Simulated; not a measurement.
# Which axis? Three views of SnS

SnS in the tetragonal space group P4/nmm, a = 3.910 Å and c = 10.823 Å. The picture shows the structure after relaxing cell and atoms with LDA.

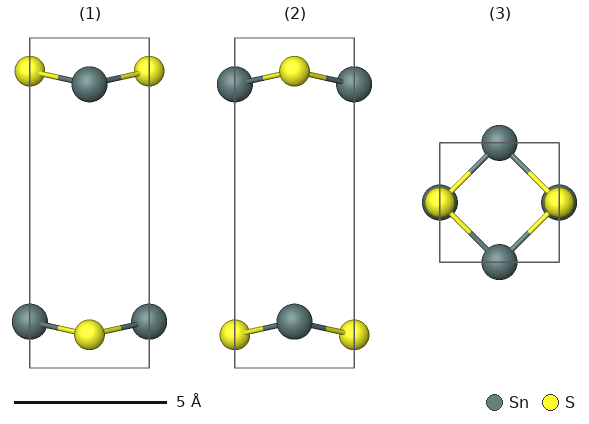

**Which panel looks down c?** Panel (3). Down c the outline of a tetragonal cell is a square, 3.91 Å on a side. The other two show rectangles of 3.91 by 10.82 Å.

Atoms that lie behind one another merge in such a view: the 8 balls drawn show at 6 places down a, 6 places down b and 4 places down c.

The structure is taken as given: this run doesn't tell whether it is the form that the compound takes at room conditions.

The run (cell relaxation, LDA, SnS, 4 atoms, k-mesh 4×8×8, cutoff 420 eV) took 89 s on 4 threads of Arm Neoverse V1, shared host.
